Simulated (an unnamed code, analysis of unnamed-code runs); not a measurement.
# Ge_Al (−1) in a 72-atom cell of AlN (P6_3mc), part 2 of 2

Wanted: the geometry of Ge_Al at charge −1 in AlN (P6_3mc), and the states that it brings. We take a cell of 72 host atoms with 1 Al taken out and 1 Ge put in.

unnamed code; plane-wave PAW DFT, PBE; relaxation and single points of a defect supercell at fixed charge in a uniform background.

So far. Step 2 (Geometry, PBE): Among the bonds that opened: N40–Ge34 1.91 to 2.72 Å.

## (3) Levels and charges at this geometry

Level of this step: plane-wave PAW DFT, PBE; single point of a charged defect supercell on the structure relaxed with PBE; PAW set soft_1 (unnamed code).

Defect states can disperse in a cell of this size, so the energy is taken again at a 2×2×2 shifted mesh, on the relaxed structure. This run also reports how far each state near the gap is spread.

The sampling is now a 2×2×2 shifted mesh.

qm1.point/input.yaml reads:

```yaml
crystal:
  checkpoint: "../qm1.relax_smeared.run"
  host: checkpoint
total_charge: -1
basis:
  ecutwfc: 420
  xc_grid: 2
hamiltonian:
  xc: pbe
  pseudopotentials: { kind: paw, paw: { folder: soft_1 } }
kpoints:
  mp_grid: { grid: [2, 2, 2], shift: [0.5, 0.5, 0.5] }
scf:
  occupations: { method: fermi_dirac, width: 0.01 }
  max_iter: 80
output:
  forces: true
  eigenvalues: true
  charged_corrections:
    epsilon: [4.49, 4.49, 4.72]
    static_epsilon: [8.15, 8.15, 9.65]
    defect_position: [0.444444, 0.555556, 0.499618]
  eigenstates: { localisation: true }
  populations: true
  band_densities: [{ bands: [v1, v1] }, { bands: [c1, c1] }]
  write_density: true
  write_potential: true
  volumetric_format: npy
checkpoint:
  read: "../qm1.relax_smeared.run"
  write: "../qm1.point.run"
  compress: false
  write_wavefunctions: false
  write_every: 100000
```

On the command line:

```bash
$ dft run input.yaml --threads 4 --pin off --max-ram 7536MiB --backend cpu --events-out ev --progress --plain --runs-dir out
```

Numbers of over 12 decimals in the logs are rounded to 6 here.

The log of the run:

```text
[...]
Warning: the atoms were moved onto the symmetric positions of the space group found under crystal.symmetry.tolerance 1.0e-5 (fractional; [...]
Warning: crystal.symmetry: narrowed to the stabiliser of the k-point mesh — unitary ops 6 → 2; [...]
Warning: checkpoint.read: the run can stay near the saved state's solution: 22 site(s) moved relative to the saved geometry (max |Δs| = 5.204e-6 fractional); [...]
crystal.checkpoint: the structure is that of <dir>, a `relax` run, at its step 14: its result, under pbe at a charge of -1 e; 72 atoms read, 0 with a starting moment; crystal.structure_sha256 for this input is
[...]
Crystal: 72 atoms, lattice volume = 766.132 Å³
Basis set: ecut = 420 eV, 14913 PW (Γ), exchange–correlation on 128×128×144 points (8 copies of the dense FFT grid, shifted against one another)
Bands: 222, of which v1, the nominal top of the filled ones, is band 150 counted from 1 (149 counted from 0)
Symmetry: 2 space group operations
k-points: 3 of 8 (time reversal used)
[...]
iter 1 solved again at ethr=3.92e-5 eV; its pass at ethr=3.10e-3 eV (dr2=1.18e-1 eV) is discarded
[...]
SCF iter   8: F=-37015.784352 eV  HF=-37015.784352 eV  |F-HF|=2.08e-9  |Δ(HF+E_count)|=   8.98e-8  Δρ=1.48e-6  dr2=1.35e-8  ethr=3.33e-11  ⟨swp⟩=11.3  Hψ=4115  notcnv=0
SCF 1 converged in 8 iterations: F = -37015.784352 eV  dr2 = 1.35e-8
[...]
SCF converged after 8 iterations
Free energy (F): -37015.784352 eV
[...]
Internal energy: -37015.784352 eV  (E = F + TS)
E sigma→0 (E₀):  -37015.784352 eV
Fermi energy:    10.619065 eV
[...]
--- Forces (eV/Å), atoms counted from 1 ---
  atom   1  Al     0.00055405     0.01992227     0.07337776
  atom   2  Al     0.01434670     0.01847545     0.08285900
  [... 7 atoms left out ...]
  atom  10  Al     0.02337951     0.00579582     0.08426322
  atom  11  N     -0.07234713    -0.04387591    -0.15248643
  [... 14 atoms left out ...]
  atom  26  Al    -0.01713992     0.01749749     0.08425059
  [... 7 atoms left out ...]
  atom  34  Ge    -0.00169728     0.00097993     0.14487268
  atom  35  N      0.07513909    -0.04338157    -0.15356880
  [... 4 atoms left out ...]
  atom  40  N     -0.00044680     0.00025796    -0.14587625
  [... 1 atom left out ...]
  atom  42  Al     0.00667043    -0.02314516     0.08426322
  atom  43  N      0.00182408     0.08459240    -0.15248643
  [... 14 atoms left out ...]
  atom  58  Al    -0.02372323     0.00609486     0.08425059
  [... 7 atoms left out ...]
  atom  66  Al    -0.00882686    -0.02166233     0.08285900
  [... 6 atoms left out ...]
  max |Σ_I F_I| component: 1.25e-4 eV/Å
[...]
F Makov-Payne    = n/a  (the rows are of the electrons' constant alone; dft place-levels tells what screens the charge)
[...]
--- Band table (eV) ---
[...]
[... further k-points left out ...]
--- Löwdin populations: 72 sites ---
  site symbol       q [e]
     0     Al      1.9312
     1     Al      1.9392
  [... 7 atoms left out ...]
     9     Al      1.9393
    10      N      5.9375
  [... 14 atoms left out ...]
    25     Al      1.9393
  [... 7 atoms left out ...]
    33     Ge     13.4353
    34      N      5.9374
  [... 4 atoms left out ...]
    39      N      6.0572
  [... 1 atom left out ...]
    41     Al      1.9393
    42      N      5.9375
  [... 14 atoms left out ...]
    57     Al      1.9393
  [... 7 atoms left out ...]
    65     Al      1.9392
  [... 6 atoms left out ...]
  spilling = 0.007577 (of n_electrons = 300.000000)
--- Band densities, each state counted as filled ---
  window                                       electrons  max residual (eV)  cut levels
  bands: [v1, v1]                               2.000000             2.9e-9           0
  bands: [c1, c1]                               2.000000             2.0e-4           0
```

It took 41 s on 4 threads of Arm Neoverse V1, shared host; peak memory 2.5 GiB.

Reading the cycles: dr2 is the Hartree energy of the density residual (eV), the measure of convergence; HF is the Harris–Foulkes estimate of the energy, which meets the free energy F at convergence.

Under PBE at a 2×2×2 shifted mesh the largest force component on this structure is 0.15 eV/Å, so it isn't at rest in these settings.

From eigenstates.tsv, first k-point; energies on the run's zero. The participation number counts the atoms that a state is spread over, of 72; bands count from 0.

```csv
spin,band,energy (eV),occupation,participation,largest share on,share
both,144,6.716,2.00,38.3,N39,0.07
both,145,6.850,2.00,17.3,N40,0.13
both,146,6.931,2.00,12.6,N36,0.23
both,147,6.977,2.00,11.1,N40,0.20
both,148,7.196,2.00,13.5,N40,0.20
both,149,9.512,2.00,6.5,Ge34,0.28
both,150,11.816,0.00,20.7,Ge34,0.17
both,151,11.987,0.00,19.0,Ge34,0.18
both,152,12.298,0.00,60.9,Ge34,0.04
both,153,12.425,0.00,62.9,Ge34,0.04
both,154,12.508,0.00,62.6,Ge34,0.03
```

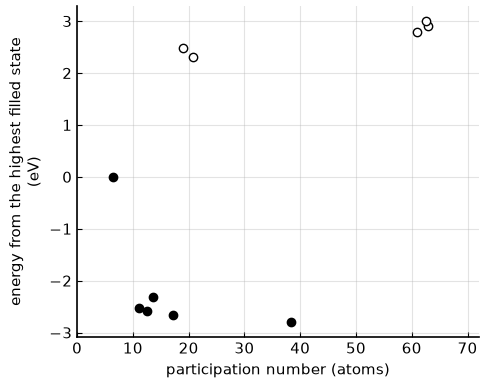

States next to the filling edge at the first k-point: energy against spread. Filled marks are occupied, open marks empty.

Under PBE at the first k-point of a 2×2×2 shifted mesh, the highest filled state is spread over 7 of 72 atoms, and the lowest empty one, 2.30 eV above it, is spread over 21 of 72 atoms.

Löwdin populations of the atoms near the centre, and their excess over far atoms of the same element, which can also hold differences between inequivalent host sites (the log counts sites from 0):

```csv
atom,distance from the centre (Å),electrons,excess
Ge34,0.06,13.435,-
N43,2.01,5.938,-0.086
N35,2.01,5.937,-0.086
N11,2.01,5.938,-0.086
N40,2.79,6.057,0.034
Al66,3.11,1.939,0.006
Al58,3.12,1.939,0.006
Al42,3.12,1.939,0.006
```

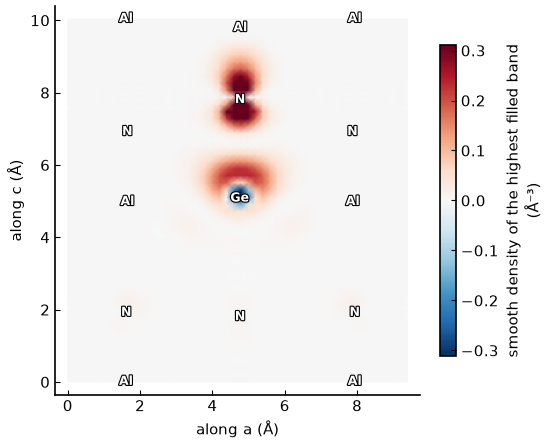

Smooth density of the highest filled band in the ac plane at fractional y = 0.556, through the centre, with atoms of Al and N and Ge within 0.45 Å of it.

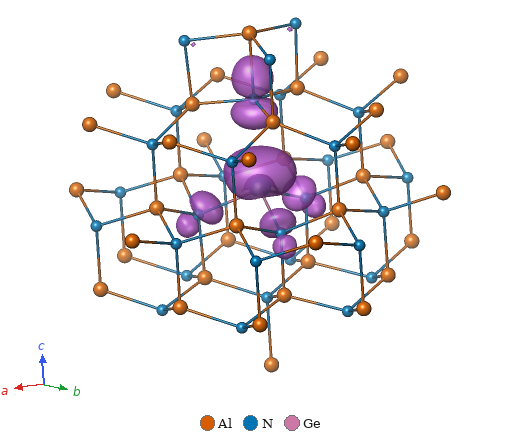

Surfaces of smooth density of the highest filled band = ±0.065 Å⁻³, which hold about 50 % of the integral of its size. The two colours are the two signs. Atoms within 5.5 Å of the centre are drawn.

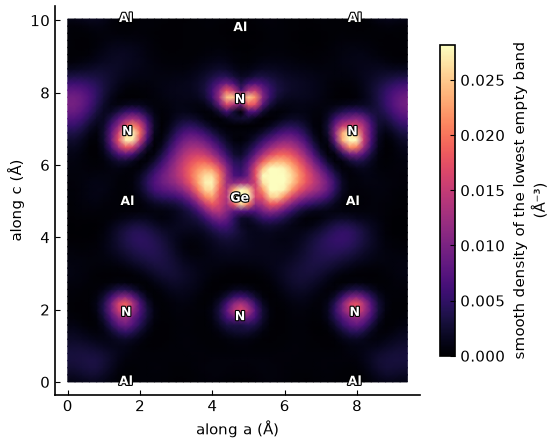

Smooth density of the lowest empty band in the ac plane at fractional y = 0.556, through the centre, with atoms of Al and N and Ge within 0.45 Å of it.

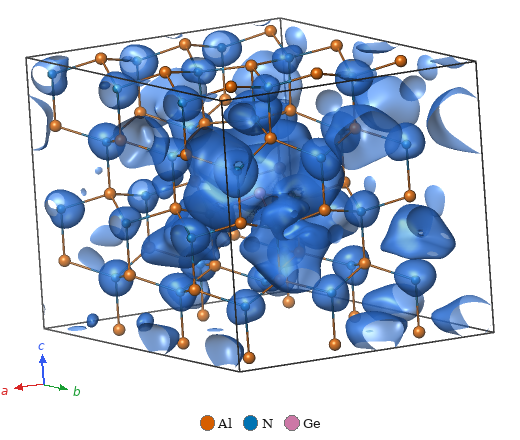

Surface of smooth density of the lowest empty band = 0.0028 Å⁻³, which holds about 70 % of the integral of its size.

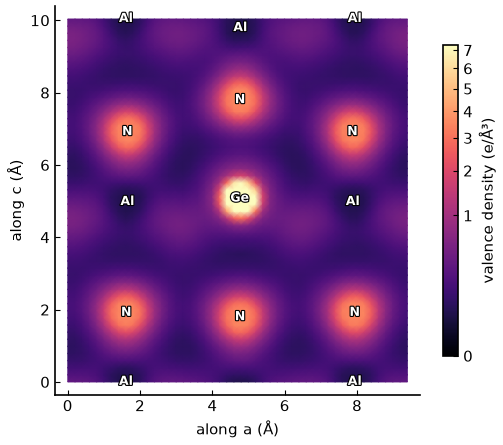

Valence density in the ac plane at fractional y = 0.556, through the centre, with atoms of Al and N and Ge within 0.45 Å of it. It is the smooth field of the valence electrons, not physical close to the nuclei. The colour scale is stretched toward low values.

## (4) A variation

The first relaxation is repeated from another random start, with a change in its input.

qm1.try0/input.yaml reads:

```yaml
crystal:
  lattice:
    - [3.12975696, 3.0e-08, 0.0]
    - [-1.5648785, 2.71044902, 0.0]
    - [0.0, 0.0, 5.0174033]
  atoms:
    - { symbol: Al, position: [0.66666667, 0.33333333, 0.49923537] }
    - { symbol: Al, position: [0.33333333, 0.66666667, 0.99923537] }
    - { symbol: "N", position: [0.66666667, 0.33333333, 0.88076463] }
    - { symbol: "N", position: [0.33333333, 0.66666667, 0.38076463] }
  supercell: [3, 3, 2]
  defects: [{ substitution: { at: 33, symbol: Ge } }]
total_charge: -1
basis:
  ecutwfc: 420
  xc_grid: 2
hamiltonian:
  xc: pbe
  pseudopotentials: { kind: paw, paw: { folder: soft_1 } }
kpoints:
  mp_grid: { grid: [1, 1, 1] }
scf:
  occupations: { method: cold, width: 0.2 }
  max_iter: 80
output:
  forces: true
  charged_corrections:
    epsilon: [4.49, 4.49, 4.72]
    static_epsilon: [8.15, 8.15, 9.65]
    defect_position: [0.444444, 0.555556, 0.499618]
relax:
  f_tol: 0.01
  max_steps: 40
  random_displacement: { amplitude: 0.05, seed: 6233 }
```

The log of the run:

```text
[...]
Crystal: 72 atoms, lattice volume = 766.132 Å³
Basis set: ecut = 420 eV, 14913 PW (Γ), exchange–correlation on 128×128×144 points (8 copies of the dense FFT grid, shifted against one another)
Bands: 222, of which v1, the nominal top of the filled ones, is band 150 counted from 1 (149 counted from 0)
Symmetry: 1 space group operations
k-points: 1
[...]
SCF iter   1: F=—  HF=-37059.496782 eV  |F-HF|=—  |Δ(HF+E_count)|=         —  Δρ=1.33e-1  dr2=1.66e2  ethr=3.10e-3  ⟨swp⟩=7.0  Hψ=1058  notcnv=0
[...]
SCF iter  10: F=-37010.405218 eV  HF=-37010.405218 eV  |F-HF|=2.74e-8  |Δ(HF+E_count)|=   3.82e-9  S|Δr|=  3.51e-10  Δρ=1.90e-6  dr2=3.46e-8  ethr=1.06e-10  ⟨swp⟩=3.0  Hψ=485  notcnv=0
SCF 1 converged in 10 iterations: F = -37010.405218 eV  dr2 = 3.46e-8
[...]
relax step   1: F+E_penalty+E_count = -37010.40521851 eV  Δ(F+E_penalty+E_count) = +0.000e0 eV  max|allowed force component| = 1.667e0 eV/Å  Δτ_max = 0.0000 Å  (10 SCF iters, dr2 threshold 2.50e-6 eV, accepted)
[...]
relax step   2: F+E_penalty+E_count = -37011.55565626 eV  Δ(F+E_penalty+E_count) = -1.150e0 eV  max|allowed force component| = 1.043e0 eV/Å  Δτ_max = 0.0451 Å  (8 SCF iters, dr2 threshold 1.00e-4 eV, accepted)
[...]
relax step   5: F+E_penalty+E_count = -37012.20444326 eV  Δ(F+E_penalty+E_count) = -3.007e-2 eV  max|allowed force component| = 4.112e-1 eV/Å  Δτ_max = 0.0323 Å  (7 SCF iters, dr2 threshold 6.90e-6 eV, accepted)
[...]
[... 1 atom left out ...]
  atom  13  Al    -0.00550087    -0.00323966    -0.00704763
  [... 19 atoms left out ...]
  atom  33  Al     0.00292892    -0.00196267     0.00696462
  atom  34  Ge    -0.00017273     0.00009288     0.00112933
  atom  35  N     -0.00291943     0.00117430    -0.00608231
  [... 4 atoms left out ...]
  atom  40  N      0.00002430    -0.00081089     0.00501368
  atom  41  Al    -0.00020757     0.00375724     0.00697396
  [... 1 atom left out ...]
  atom  43  N     -0.00010535    -0.00292886    -0.00688300
  [... 1 atom left out ...]
  atom  45  Al    -0.00008054     0.00548840    -0.00815411
  [... 27 atoms left out ...]
  max |Σ_I F_I| component: 4.92e-5 eV/Å
[...]
--- Band table (eV) ---
[...]
--- Relaxed structure (14 steps of the walk, 13 accepted, 0 SCFs on fresh bases) ---
  F+E_penalty+E_count = -37012.76878534 eV   max|allowed force component| = 8.153e-3 eV/Å
  beside F it holds: electron-count term
  atoms:
    - { symbol: Al, position: [0.222025, 0.109801, 0.249484] }
    - { symbol: Al, position: [0.112316, 0.224106, 0.496696] }
    [... 6 atoms left out ...]
    - { symbol: Al, position: [0.223587, 0.444721, 0.237136] }
    [... 1 atom left out ...]
    - { symbol: N, position: [0.214507, 0.440181, 0.426516] }
    [... 1 atom left out ...]
    - { symbol: Al, position: [0.220005, 0.442937, 0.760434] }
    [... 19 atoms left out ...]
    - { symbol: Al, position: [0.555383, 0.444724, 0.237142] }
    - { symbol: Ge, position: [0.444761, 0.555276, 0.505494] }
    - { symbol: N, position: [0.559924, 0.440184, 0.426525] }
    [... 4 atoms left out ...]
    - { symbol: N, position: [0.444806, 0.555356, 0.776795] }
    - { symbol: Al, position: [0.555377, 0.776501, 0.237161] }
    [... 1 atom left out ...]
    - { symbol: N, position: [0.559900, 0.785546, 0.426557] }
    [... 1 atom left out ...]
    - { symbol: Al, position: [0.557202, 0.780151, 0.760462] }
    [... 27 atoms left out ...]
[key lines of the parts left out:]
SCF converged after 6 iterations
Free energy (F): -37012.768785 eV
Fermi energy:    10.480470 eV
```

Wall time 56 s (4 threads); peak memory 0.87 GiB; 3.5 min of CPU time.

What was changed: wide smearing. The energy stays within 0.1 meV, so this change doesn't matter here.

From the caveats of place-levels on the PBE run of this state at a 2×2×2 shifted mesh, each cut to its opening words:

- charge −1: it parts from the run at its places by a charge that spreads by about 1.9 Å along one vector (1.7 Å or more is wide), by its potential at epsilon [4.49, 4.49, [...]
- charge −1: its displacements don't fall off away from the defect: farther atoms stand 0.033 Å off the host's places

## (5) Outcome

```
charge                                                                 : −1
total moment                                                           : none, the run has no spin polarisation
energy gained in the first finished relaxation of this state as set up : 2.67 eV, from the randomly displaced start
largest displacement from the ideal sites                              : 0.87 Å
neighbours of Ge34                                                     : N 2.03, N 2.03, N 2.03, N 2.72, Al 3.12, Al 3.12, Al 3.12, Al 3.12, Al 3.12, Al 3.12, Al 3.14, Al 3.14, Al 3.14 Å
move of Ge34 off its site                                              : 0.06 Å
highest filled state at the first k-point                              : spread over 7 of 72 atoms
lowest empty state at the first k-point                                : 2.30 eV above it, spread over 21 of 72 atoms
```

**Reading.** At charge −1 the cell relaxes by 2.67 eV from its start (a figure that depends in part on that start) in its first finished relaxation; after the last one (PBE) atoms stand up to 0.87 Å from the ideal sites; at the first k-point the highest filled state is spread over 7 of 72 atoms and the lowest empty one lies 2.30 eV above it. place-levels (PBE) holds charge −1 at 0 μB. The energy fell by 2.670 eV from the randomly displaced start; against the sites as typed, N40 ends farthest off, by 0.87 Å, once the mean shift is taken out. Against a neutral run at the same places, place-levels reads the difference in charge as wide (1.90 Å where it is widest against the cell, wide from 1.74 Å); the carrier so read can be that of either run. Limits: PBE makes the gap too small and tends to spread out bound carriers; force components of up to 0.15 eV/Å remain in a run at the final settings.

[Logs are printed without paths, hosts, clocks, repeated set-up lines and the standing remarks that a program may print on its own settings, such as how far it seeks lower states.]

[Hosts, paths, dates, database ids (printed as entryN), source tags and the programs' standing remarks are cut or masked in the printed files.]

[A defect's name tells the site on which it was built; relaxed atoms can leave that site.]

[For some hosts the program warned that the k-mesh of the response run may be too coarse for force constants and the static dielectric constant; such warnings are not shown here.]
